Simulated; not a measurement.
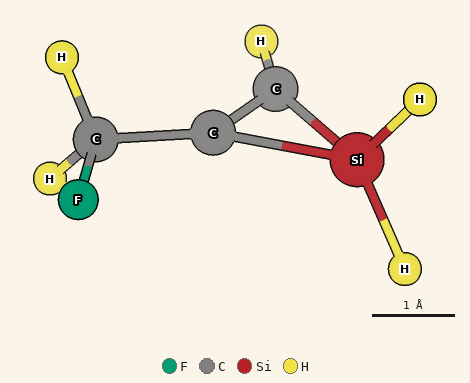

**Figure 1.** The structure as given in the input (ball-and-stick view, seen at a tilt).

C3H5FSi: molecular dynamics (part 1 of 2)

The run: molecular dynamics of C3H5FSi, SMILES FCC1=C[SiH2]1. Method and program: RKS PBE-d3bj/6-31G*.

The geometry comes from this level: PBE0-D4/def2-TZVP.

## The input
```yaml
crystal:
  periodic: [false, false, false]
  atoms:
    - {symbol: F, position_ang: [-0.695438, 0.182920, -2.268375]}
    - {symbol: C, position_ang: [-0.363990, -0.759843, -1.317114]}
    - {symbol: C, position_ang: [0.000042, -0.133229, -0.034434]}
    - {symbol: C, position_ang: [0.370446, -0.521925, 1.185597]}
    - {symbol: Si, position_ang: [0.294536, 1.275972, 1.063456]}
    - {symbol: H, position_ang: [-1.225776, -1.423909, -1.188909]}
    - {symbol: H, position_ang: [0.474409, -1.348019, -1.706186]}
    - {symbol: H, position_ang: [0.538782, -1.470681, 1.680506]}
    - {symbol: H, position_ang: [-0.830498, 2.047637, 1.641934]}
    - {symbol: H, position_ang: [1.520686, 2.099977, 0.946525]}
basis:
  gaussian: {orbitals: "6-31G*"}
hamiltonian: {xc: {name: PBE}, dispersion: d3bj}
md: {timestep: 0.5 fs, n_steps: 50, ensemble: nve, temperature: 300, initial_velocities: maxwell_boltzmann, seed: 419}
```

Run on 4 threads of Arm Neoverse V2, 23 GiB of memory available, shared host.

Command:
```bash
dft run in.yaml --threads 4 --pin off --events-out ev --progress --plain --max-ram 10444MiB
```

## The program's output
```
Functional definition: PBE
  name "PBE"
  cite "Perdew, Burke & Ernzerhof, Phys. Rev. Lett. 77, 3865 (1996) doi:10.1103/PhysRevLett.77.3865"
  parent pbe
  parameter kappa = 0.804
  parameter beta = 0.06672455060314922
  exchange = pbe_x(kappa = kappa, mu = beta*pi^2/3)
  correlation = pbe_c(beta = beta)
1043 factors; their error is unknown
mean field evaluation 1: about -13765.7164 eV, gradient 5.3e1 eV
mean field evaluation 2: about -13748.9820 eV, gradient 8.9e1 eV
mean field evaluation 4: about -13773.0250 eV, gradient 7.0e0 eV
mean field evaluation 8: about -13773.1080 eV, gradient 5.8e-2 eV
mean field evaluation 16: about -13773.0241 eV, gradient 8.2e-5 eV
mean field -13773.02405035 eV, -506.1492981594 hartree, gradient 1.2e-5 eV, S^2 0.000000; 0 other end points of the search recorded, 0 dependent functions left out
the calculation of the forces begins
reference -13773.02408143 eV, -506.1492993014 hartree; 23, 23 occupied and 66, 66 virtual orbitals, 1043 factors
md step     0: t =     0.00 fs  T =   300.0 K  F+E_penalty+E_count = -13773.22368069 eV  E_kin = 0.310224 eV  conserved = -13772.91345670 eV  (29 SCF iters)
these checks for a lower state are left out or cut short: starts, cluster_reference, orbital_swaps, neighbouring_geometries, increment
1043 factors; their error is unknown
mean field -13773.02194660 eV, -506.1492208478 hartree, gradient 2.0e-5 eV, S^2 0.000000; 0 other end points of the search recorded, 0 dependent functions left out
the calculation of the forces begins
reference -13773.02197767 eV, -506.1492219898 hartree; 23, 23 occupied and 66, 66 virtual orbitals, 1043 factors
md step     1: t =     0.50 fs  T =   297.8 K  F+E_penalty+E_count = -13773.22139764 eV  E_kin = 0.307934 eV  conserved = -13772.91346373 eV  (32 SCF iters)
[... from here on the SCF iterations and repeated set-up lines of each step are left out, up to the last step ...]
md step     2: t =     1.00 fs  T =   286.4 K  F+E_penalty+E_count = -13773.20954305 eV  E_kin = 0.296190 eV  conserved = -13772.91335348 eV  (31 SCF iters)
md step     3: t =     1.50 fs  T =   267.5 K  F+E_penalty+E_count = -13773.18981637 eV  E_kin = 0.276644 eV  conserved = -13772.91317284 eV  (32 SCF iters)
md step     4: t =     2.00 fs  T =   243.7 K  F+E_penalty+E_count = -13773.16502433 eV  E_kin = 0.252041 eV  conserved = -13772.91298284 eV  (31 SCF iters)
md step     5: t =     2.50 fs  T =   217.9 K  F+E_penalty+E_count = -13773.13814817 eV  E_kin = 0.225318 eV  conserved = -13772.91283045 eV  (32 SCF iters)
md step     6: t =     3.00 fs  T =   192.3 K  F+E_penalty+E_count = -13773.11161482 eV  E_kin = 0.198882 eV  conserved = -13772.91273290 eV  (32 SCF iters)
md step     7: t =     3.50 fs  T =   168.6 K  F+E_penalty+E_count = -13773.08701068 eV  E_kin = 0.174330 eV  conserved = -13772.91268077 eV  (32 SCF iters)
md step     8: t =     4.00 fs  T =   147.5 K  F+E_penalty+E_count = -13773.06518405 eV  E_kin = 0.152527 eV  conserved = -13772.91265730 eV  (32 SCF iters)
md step     9: t =     4.50 fs  T =   129.4 K  F+E_penalty+E_count = -13773.04649310 eV  E_kin = 0.133843 eV  conserved = -13772.91265025 eV  (32 SCF iters)
md step    10: t =     5.00 fs  T =   114.4 K  F+E_penalty+E_count = -13773.03100339 eV  E_kin = 0.118348 eV  conserved = -13772.91265541 eV  (32 SCF iters)
md step    11: t =     5.50 fs  T =   102.4 K  F+E_penalty+E_count = -13773.01857716 eV  E_kin = 0.105905 eV  conserved = -13772.91267184 eV  (32 SCF iters)
md step    12: t =     6.00 fs  T =    93.1 K  F+E_penalty+E_count = -13773.00892176 eV  E_kin = 0.096228 eV  conserved = -13772.91269366 eV  (32 SCF iters)
md step    13: t =     6.50 fs  T =    86.1 K  F+E_penalty+E_count = -13773.00169673 eV  E_kin = 0.088988 eV  conserved = -13772.91270851 eV  (32 SCF iters)
md step    14: t =     7.00 fs  T =    81.2 K  F+E_penalty+E_count = -13772.99670557 eV  E_kin = 0.084003 eV  conserved = -13772.91270262 eV  (32 SCF iters)
md step    15: t =     7.50 fs  T =    78.7 K  F+E_penalty+E_count = -13772.99409545 eV  E_kin = 0.081425 eV  conserved = -13772.91267050 eV  (32 SCF iters)
md step    16: t =     8.00 fs  T =    79.1 K  F+E_penalty+E_count = -13772.99441581 eV  E_kin = 0.081791 eV  conserved = -13772.91262488 eV  (32 SCF iters)
md step    17: t =     8.50 fs  T =    83.0 K  F+E_penalty+E_count = -13772.99840253 eV  E_kin = 0.085806 eV  conserved = -13772.91259670 eV  (32 SCF iters)
md step    18: t =     9.00 fs  T =    90.8 K  F+E_penalty+E_count = -13773.00649828 eV  E_kin = 0.093877 eV  conserved = -13772.91262120 eV  (29 SCF iters)
md step    19: t =     9.50 fs  T =   102.1 K  F+E_penalty+E_count = -13773.01832307 eV  E_kin = 0.105608 eV  conserved = -13772.91271547 eV  (32 SCF iters)
md step    20: t =    10.00 fs  T =   115.6 K  F+E_penalty+E_count = -13773.03243366 eV  E_kin = 0.119573 eV  conserved = -13772.91286027 eV  (32 SCF iters)
md step    21: t =    10.50 fs  T =   129.2 K  F+E_penalty+E_count = -13773.04662520 eV  E_kin = 0.133622 eV  conserved = -13772.91300324 eV  (31 SCF iters)
md step    22: t =    11.00 fs  T =   140.8 K  F+E_penalty+E_count = -13773.05872543 eV  E_kin = 0.145640 eV  conserved = -13772.91308514 eV  (31 SCF iters)
md step    23: t =    11.50 fs  T =   149.3 K  F+E_penalty+E_count = -13773.06750059 eV  E_kin = 0.154430 eV  conserved = -13772.91307021 eV  (32 SCF iters)
md step    24: t =    12.00 fs  T =   154.9 K  F+E_penalty+E_count = -13773.07318887 eV  E_kin = 0.160221 eV  conserved = -13772.91296823 eV  (32 SCF iters)
md step    25: t =    12.50 fs  T =   159.1 K  F+E_penalty+E_count = -13773.07735103 eV  E_kin = 0.164521 eV  conserved = -13772.91282996 eV  (32 SCF iters)
md step    26: t =    13.00 fs  T =   163.8 K  F+E_penalty+E_count = -13773.08211168 eV  E_kin = 0.169393 eV  conserved = -13772.91271898 eV  (32 SCF iters)
md step    27: t =    13.50 fs  T =   170.7 K  F+E_penalty+E_count = -13773.08919618 eV  E_kin = 0.176516 eV  conserved = -13772.91267971 eV  (32 SCF iters)
md step    28: t =    14.00 fs  T =   180.4 K  F+E_penalty+E_count = -13773.09924244 eV  E_kin = 0.186523 eV  conserved = -13772.91271964 eV  (32 SCF iters)
md step    29: t =    14.50 fs  T =   192.3 K  F+E_penalty+E_count = -13773.11166069 eV  E_kin = 0.198846 eV  conserved = -13772.91281470 eV  (32 SCF iters)
md step    30: t =    15.00 fs  T =   205.1 K  F+E_penalty+E_count = -13773.12498126 eV  E_kin = 0.212054 eV  conserved = -13772.91292733 eV  (32 SCF iters)
md step    31: t =    15.50 fs  T =   217.0 K  F+E_penalty+E_count = -13773.13741549 eV  E_kin = 0.224389 eV  conserved = -13772.91302629 eV  (32 SCF iters)
md step    32: t =    16.00 fs  T =   226.5 K  F+E_penalty+E_count = -13773.14734539 eV  E_kin = 0.234251 eV  conserved = -13772.91309444 eV  (32 SCF iters)
md step    33: t =    16.50 fs  T =   232.6 K  F+E_penalty+E_count = -13773.15361607 eV  E_kin = 0.240491 eV  conserved = -13772.91312536 eV  (32 SCF iters)
md step    34: t =    17.00 fs  T =   234.6 K  F+E_penalty+E_count = -13773.15566275 eV  E_kin = 0.242545 eV  conserved = -13772.91311728 eV  (32 SCF iters)
md step    35: t =    17.50 fs  T =   232.6 K  F+E_penalty+E_count = -13773.15356137 eV  E_kin = 0.240493 eV  conserved = -13772.91306809 eV  (32 SCF iters)
md step    36: t =    18.00 fs  T =   227.3 K  F+E_penalty+E_count = -13773.14805771 eV  E_kin = 0.235078 eV  conserved = -13772.91297923 eV  (32 SCF iters)
md step    37: t =    18.50 fs  T =   220.2 K  F+E_penalty+E_count = -13773.14053351 eV  E_kin = 0.227672 eV  conserved = -13772.91286149 eV  (28 SCF iters)
md step    38: t =    19.00 fs  T =   212.8 K  F+E_penalty+E_count = -13773.13281675 eV  E_kin = 0.220076 eV  conserved = -13772.91274105 eV  (32 SCF iters)
md step    39: t =    19.50 fs  T =   207.0 K  F+E_penalty+E_count = -13773.12676033 eV  E_kin = 0.214103 eV  conserved = -13772.91265683 eV  (32 SCF iters)
md step    40: t =    20.00 fs  T =   204.0 K  F+E_penalty+E_count = -13773.12363723 eV  E_kin = 0.210990 eV  conserved = -13772.91264741 eV  (32 SCF iters)
md step    41: t =    20.50 fs  T =   203.9 K  F+E_penalty+E_count = -13773.12356048 eV  E_kin = 0.210830 eV  conserved = -13772.91273054 eV  (32 SCF iters)
md step    42: t =    21.00 fs  T =   205.3 K  F+E_penalty+E_count = -13773.12523405 eV  E_kin = 0.212347 eV  conserved = -13772.91288658 eV  (32 SCF iters)
md step    43: t =    21.50 fs  T =   206.2 K  F+E_penalty+E_count = -13773.12626620 eV  E_kin = 0.213205 eV  conserved = -13772.91306129 eV  (32 SCF iters)
md step    44: t =    22.00 fs  T =   203.9 K  F+E_penalty+E_count = -13773.12401032 eV  E_kin = 0.210825 eV  conserved = -13772.91318574 eV  (32 SCF iters)
md step    45: t =    22.50 fs  T =   196.7 K  F+E_penalty+E_count = -13773.11660851 eV  E_kin = 0.203399 eV  conserved = -13772.91320924 eV  (32 SCF iters)
md step    46: t =    23.00 fs  T =   184.3 K  F+E_penalty+E_count = -13773.10375420 eV  E_kin = 0.190630 eV  conserved = -13772.91312380 eV  (32 SCF iters)
md step    47: t =    23.50 fs  T =   168.1 K  F+E_penalty+E_count = -13773.08681036 eV  E_kin = 0.173844 eV  conserved = -13772.91296685 eV  (32 SCF iters)
md step    48: t =    24.00 fs  T =   150.3 K  F+E_penalty+E_count = -13773.06824373 eV  E_kin = 0.155444 eV  conserved = -13772.91280003 eV  (32 SCF iters)
md step    49: t =    24.50 fs  T =   133.5 K  F+E_penalty+E_count = -13773.05068861 eV  E_kin = 0.138011 eV  conserved = -13772.91267721 eV  (33 SCF iters)
these checks for a lower state are left out or cut short: starts, cluster_reference, orbital_swaps, neighbouring_geometries, increment
1043 factors; their error is unknown
mean field -13772.83967460 eV, -506.1425224754 hartree, gradient 2.2e-5 eV, S^2 0.000000; 0 other end points of the search recorded, 0 dependent functions left out
the calculation of the forces begins
reference -13772.83970623 eV, -506.1425236380 hartree; 23, 23 occupied and 66, 66 virtual orbitals, 1043 factors
1043 factors; their error is unknown
mean field evaluation 416: about -13772.9225 eV, gradient 4.2e-1 eV
mean field -13772.83967460 eV, -506.1425224754 hartree, gradient 2.7e-5 eV, S^2 0.000000; 1 other end points of the search recorded, 0 dependent functions left out
the calculation of the forces begins
reference -13772.83970623 eV, -506.1425236380 hartree; 23, 23 occupied and 66, 66 virtual orbitals, 1043 factors
md step    50: t =    25.00 fs  T =   119.4 K  F+E_penalty+E_count = -13773.03611747 eV  E_kin = 0.123497 eV  conserved = -13772.91262082 eV  (30 SCF iters)
```

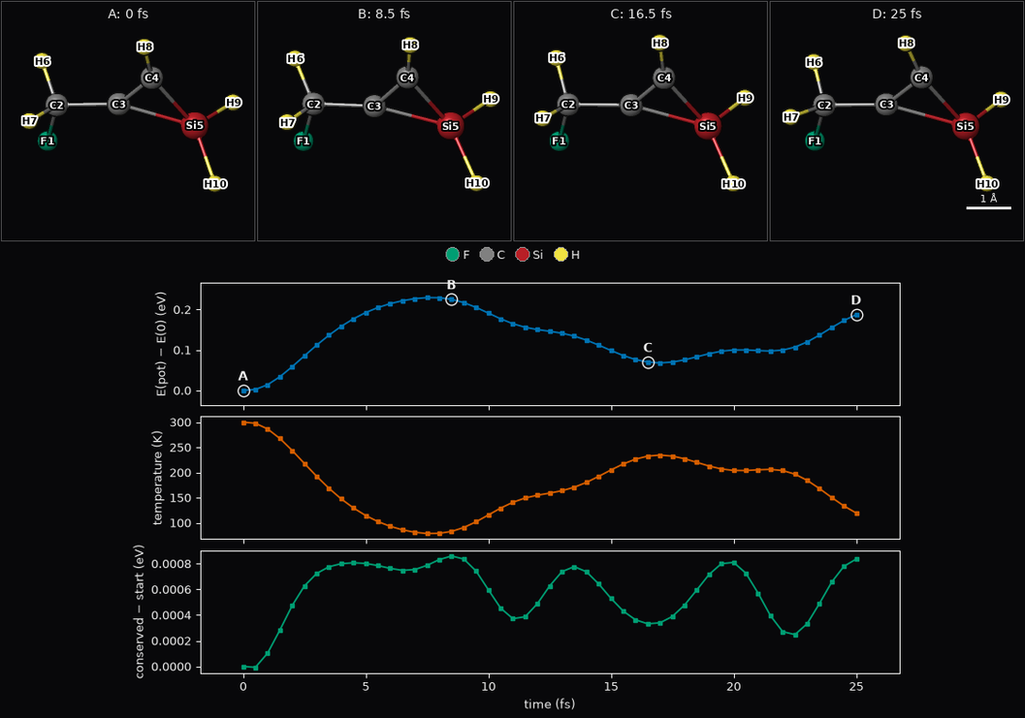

**Figure 2.** Frames of the molecular dynamics (ball-and-stick, seen at a tilt) above the curves, on which the letters mark them. The trajectory kept here has 51 frames over 25 fs. The temperature starts at 300 K, ranges from 79 to 300 K and averages 195 K over the second half. The potential energy ends 0.188 eV above its first value. The conserved quantity stays within 0.00087 eV. After an unweighted best fit of the last frame on the first, the root-mean-square displacement is 0.09 Å, and H7 has moved furthest (0.16 Å).

Timing: the run behind this (10 atoms in its input) took 42 s of wall time on 4 threads of Arm Neoverse V2. The machine was shared, and the program was a development build.
